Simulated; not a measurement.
# 2x2x4 NaCl rock-salt block (Na₈Cl₈): a spread of methods and bases

How do the results and run time of 2x2x4 NaCl rock-salt block (Na₈Cl₈) respond when the settings are drawn wide?

Computed with an electronic-structure code, Gaussian basis. Level: the settings change from run to run.

5 further runs of the same task are left out: 5 that didn't finish. Runs told in other sessions of the task aren't counted.

### Step 1. The relaxed structure

An earlier PBE-D4/def2-SVP relaxation fixed the geometry.

16 atoms, charge 0, spin multiplicity 1.

Atoms are counted from 1 here; the program's logs count them from 0.

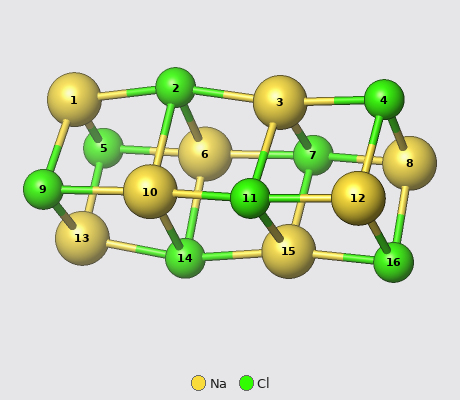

The structure; sodium yellow, chlorine green; atoms are numbered from 1 in the order of the file.

### Step 2. revPBE/6-31++G**

Input file in.yaml:

```yaml
crystal:
  periodic: [false, false, false]
  atoms:
    - {symbol: Na, position_ang: [-1.207933, -1.201257, -3.892751]}
    - {symbol: Cl, position_ang: [-1.483878, -1.477899, -1.290187]}
    - {symbol: Na, position_ang: [-1.293040, -1.289771, 1.360702]}
    - {symbol: Cl, position_ang: [-1.410534, -1.409038, 4.020594]}
    - {symbol: Cl, position_ang: [-1.412586, 1.413497, -4.018343]}
    - {symbol: Na, position_ang: [-1.291128, 1.294066, -1.358607]}
    - {symbol: Cl, position_ang: [-1.476823, 1.482835, 1.292667]}
    - {symbol: Na, position_ang: [-1.197604, 1.205061, 3.894772]}
    - {symbol: Cl, position_ang: [1.406079, -1.414253, -4.020280]}
    - {symbol: Na, position_ang: [1.288707, -1.294191, -1.360473]}
    - {symbol: Cl, position_ang: [1.478926, -1.482557, 1.290376]}
    - {symbol: Na, position_ang: [1.204144, -1.204563, 3.892898]}
    - {symbol: Na, position_ang: [1.201632, 1.200566, -3.894906]}
    - {symbol: Cl, position_ang: [1.481515, 1.477867, -1.292862]}
    - {symbol: Na, position_ang: [1.295229, 1.290088, 1.358358]}
    - {symbol: Cl, position_ang: [1.417294, 1.409538, 4.018034]}
basis:
  gaussian: {orbitals: "6-31++G**"}
hamiltonian: {xc: {name: revPBE}}
scf: {omitted_lower_state_checks: [starts]}
```

Command:

```sh
> dft run in.yaml --threads 4 --pin off --events-out ev --progress --plain --max-ram 6963MiB
```

Standard output:

```text
Functional definition: revPBE
  name "revPBE"
  cite "Zhang & Yang, Phys. Rev. Lett. 80, 890 (1998) doi:10.1103/PhysRevLett.80.890"
  cite "Perdew, Burke & Ernzerhof, Phys. Rev. Lett. 77, 3865 (1996) doi:10.1103/PhysRevLett.77.3865"
  parameter kappa = 1.245
  parameter beta = 0.06672455060314922
  exchange = pbe_x(kappa = kappa, mu = beta*pi^2/3)
  correlation = pbe_c(beta = beta)
these checks for a lower state are left out or cut short: starts
3736 factors; their error is unknown
mean field evaluation 1: about -135496.9812 eV, gradient 5.2e1 eV
mean field evaluation 2: about -135489.9098 eV, gradient 7.4e1 eV
mean field evaluation 4: about -135505.3992 eV, gradient 1.8e0 eV
mean field evaluation 8: about -135505.4277 eV, gradient 6.5e-2 eV
mean field evaluation 16: about -135505.1198 eV, gradient 6.7e-5 eV
mean field -135505.11980559 eV, -4979.7213041862 hartree, gradient 6.7e-5 eV, S^2 0.000000; 0 other end points of the search recorded, 0 dependent functions left out
reference -135505.11995438 eV, -4979.7213096544 hartree; 112, 112 occupied and 256, 256 virtual orbitals, 3736 factors
Total energy: -135505.11995438 eV, -4979.7213096544 hartree
Checks for a lower state left out: starts
```

Run time: 35 s. Hardware: 4 threads of Arm Neoverse V2, shared host; peak memory 1.6 GiB.

### Step 3. SVWN5/def2-SVP

Set apart from the defaults: multiplicity 3, atoms shaken by 0.03 Å, high accuracy.

Input file in.yaml:

```yaml
crystal:
  periodic: [false, false, false]
  atoms:
    - {symbol: Na, position_ang: [-1.189635, -1.163901, -3.848184]}
    - {symbol: Cl, position_ang: [-1.467629, -1.461673, -1.261902]}
    - {symbol: Na, position_ang: [-1.308856, -1.268128, 1.267149]}
    - {symbol: Cl, position_ang: [-1.439445, -1.433914, 4.064567]}
    - {symbol: Cl, position_ang: [-1.411940, 1.434202, -3.987422]}
    - {symbol: Na, position_ang: [-1.293912, 1.309078, -1.316420]}
    - {symbol: Cl, position_ang: [-1.456312, 1.508187, 1.312166]}
    - {symbol: Na, position_ang: [-1.170329, 1.226823, 3.902851]}
    - {symbol: Cl, position_ang: [1.422319, -1.428310, -4.014330]}
    - {symbol: Na, position_ang: [1.320770, -1.239198, -1.320633]}
    - {symbol: Cl, position_ang: [1.493212, -1.522913, 1.344617]}
    - {symbol: Na, position_ang: [1.180639, -1.192839, 3.929840]}
    - {symbol: Na, position_ang: [1.154732, 1.219309, -3.958730]}
    - {symbol: Cl, position_ang: [1.474130, 1.488385, -1.298695]}
    - {symbol: Na, position_ang: [1.292341, 1.261943, 1.374189]}
    - {symbol: Cl, position_ang: [1.389103, 1.398371, 4.001168]}
basis:
  gaussian: {orbitals: def2-SVP}
magnetization: {spin_polarized: true, initial_magnetization: 2}
hamiltonian: {xc: {name: SVWN5}}
accuracy: high
output: {forces: true}
```

Launched as before.

Standard output, cut to the lines that bear on the results:

```text
Functional definition: SVWN5
  name "SVWN5"
  cite "Dirac, Proc. Camb. Phil. Soc. 26, 376 (1930) doi:10.1017/S0305004100016108"
  cite "Slater, Phys. Rev. 81, 385 (1951) doi:10.1103/PhysRev.81.385"
  cite "Vosko, Wilk & Nusair, Can. J. Phys. 58, 1200 (1980) doi:10.1139/p80-159"
[...]
5674 factors; integrals over basis functions are off by at most 4.5e-9 eV
[...]
mean field -134985.10121387 eV, -4960.6109734221 hartree, gradient 3.2e-8 eV, S^2 2.000284; 10 other end points of the search recorded, 0 dependent functions left out
[...]
reference -134985.10121892 eV, -4960.6109736075 hartree; 113, 111 occupied and 151, 153 virtual orbitals, 5674 factors
Total energy: -134985.10121892 eV, -4960.6109736075 hartree
Atom 0 at    -1.189635    -1.163901    -3.848184 Å, force    -0.085050    -0.139292    -0.046120 eV/Å
[...]
Atom 6 at    -1.456312     1.508187     1.312166 Å, force     0.171396    -0.202465     0.008834 eV/Å
Atom 7 at    -1.170329     1.226823     3.902851 Å, force    -0.213361     0.007264     0.038703 eV/Å
Atom 8 at     1.422319    -1.428310    -4.014330 Å, force    -0.164558     0.225673     0.216060 eV/Å
Atom 9 at     1.320770    -1.239198    -1.320633 Å, force    -0.003535    -0.042406     0.016004 eV/Å
Atom 10 at     1.493212    -1.522913     1.344617 Å, force    -0.240410     0.220543    -0.052927 eV/Å
Atom 11 at     1.180639    -1.192839     3.929840 Å, force     0.058447    -0.151755     0.023568 eV/Å
Atom 12 at     1.154732     1.219309    -3.958730 Å, force     0.205948     0.056196     0.059727 eV/Å
Atom 13 at     1.474130     1.488385    -1.298695 Å, force    -0.196974    -0.176034    -0.028420 eV/Å
Atom 14 at     1.292341     1.261943     1.374189 Å, force     0.029798    -0.008712    -0.128543 eV/Å
Atom 15 at     1.389103     1.398371     4.001168 Å, force    -0.006659    -0.092586    -0.076594 eV/Å
Dipole moment:    -0.019382     0.003905     0.051290 e Å
```

Wall time 4.8 min (4 threads of Arm Neoverse V2, shared host); peak memory 2.6 GiB.

Largest force 0.451 eV/Å, dipole 0.26 D, ⟨S²⟩ 2.000.

### Step 4. r2SCAN0/def2-mTZVPP

Options: atoms shaken by 0.08 Å, a point charge of 2.00 e beside it.

Input file in.yaml:

```yaml
crystal:
  periodic: [false, false, false]
  atoms:
    - {symbol: Na, position_ang: [-1.144841, -1.248133, -3.862886]}
    - {symbol: Cl, position_ang: [-1.609794, -1.445255, -1.196407]}
    - {symbol: Na, position_ang: [-1.150538, -1.268298, 1.310209]}
    - {symbol: Cl, position_ang: [-1.518447, -1.487077, 3.953075]}
    - {symbol: Cl, position_ang: [-1.483513, 1.467563, -4.005104]}
    - {symbol: Na, position_ang: [-1.265790, 1.303381, -1.399866]}
    - {symbol: Cl, position_ang: [-1.583234, 1.590787, 1.242247]}
    - {symbol: Na, position_ang: [-1.187980, 1.068384, 3.894164]}
    - {symbol: Cl, position_ang: [1.340749, -1.538308, -3.947607]}
    - {symbol: Na, position_ang: [1.331697, -1.443463, -1.378941]}
    - {symbol: Cl, position_ang: [1.440026, -1.418487, 1.165444]}
    - {symbol: Na, position_ang: [1.193877, -1.263062, 3.859758]}
    - {symbol: Na, position_ang: [1.288244, 1.120370, -4.046146]}
    - {symbol: Cl, position_ang: [1.618465, 1.414602, -1.334184]}
    - {symbol: Na, position_ang: [1.376984, 1.276633, 1.397674]}
    - {symbol: Cl, position_ang: [1.234128, 1.378244, 4.061574]}
basis:
  gaussian: {orbitals: def2-mTZVPP, point_charges: [{charge: 2.00, position_ang: [4.941, 0.114, 0.213]}]}
hamiltonian: {xc: {name: r2SCAN0}}
```

Same command.

Standard output, cut to the lines that bear on the results:

```text
Functional definition: r2SCAN0
  name "r2SCAN0"
  cite "Bursch, Neugebauer, Ehlert & Grimme, J. Chem. Phys. 156, 134105 (2022) doi:10.1063/5.0086040"
  cite "Furness, Kaplan, Ning, Perdew & Sun, J. Phys. Chem. Lett. 11, 8208 (2020) doi:10.1021/acs.jpclett.0c02405"
  cite "Furness, Kaplan, Ning, Perdew & Sun, J. Phys. Chem. Lett. 11, 9248 (2020) doi:10.1021/acs.jpclett.0c03077"
  parent r2scan
[...]
3208 factors; integrals over basis functions are off by at most 4.3e-4 eV
[...]
mean field -135528.27514985 eV, -4980.5722473928 hartree, gradient 5.3e-5 eV, S^2 0.000000; 0 other end points of the search recorded, 0 dependent functions left out
reference -135528.27519480 eV, -4980.5722490446 hartree; 112, 112 occupied and 216, 216 virtual orbitals, 3208 factors
Total energy: -135528.27519480 eV, -4980.5722490446 hartree
```

Wall time 62 s (4 threads of Arm Neoverse V2, shared host); peak memory 2.2 GiB.

### Step 5. The runs in one table

```tsv
level	charge	multiplicity	geometry	functions	energy (eV)	time
revPBE/6-31++G**	0	1	relaxed	368	-135505.120	35 s
SVWN5/def2-SVP	0	3	shaken	264	-134985.101	4.8 min
r2SCAN0/def2-mTZVPP	0	1	shaken, point charge	328	-135528.275	62 s
```

### Step 6. Summary of results

| quantity | value |
| --- | --- |
| runs | 3 |
| quickest | revPBE/6-31++G**, 35 s |
| slowest | SVWN5/def2-SVP, 4.8 min |

What this shows: The runs differ in state or geometry as well as level, so their energies can't be set against each other. SVWN5/def2-SVP took 8 times as long as revPBE/6-31++G**. The jobs differ in tasks and options as well as level.
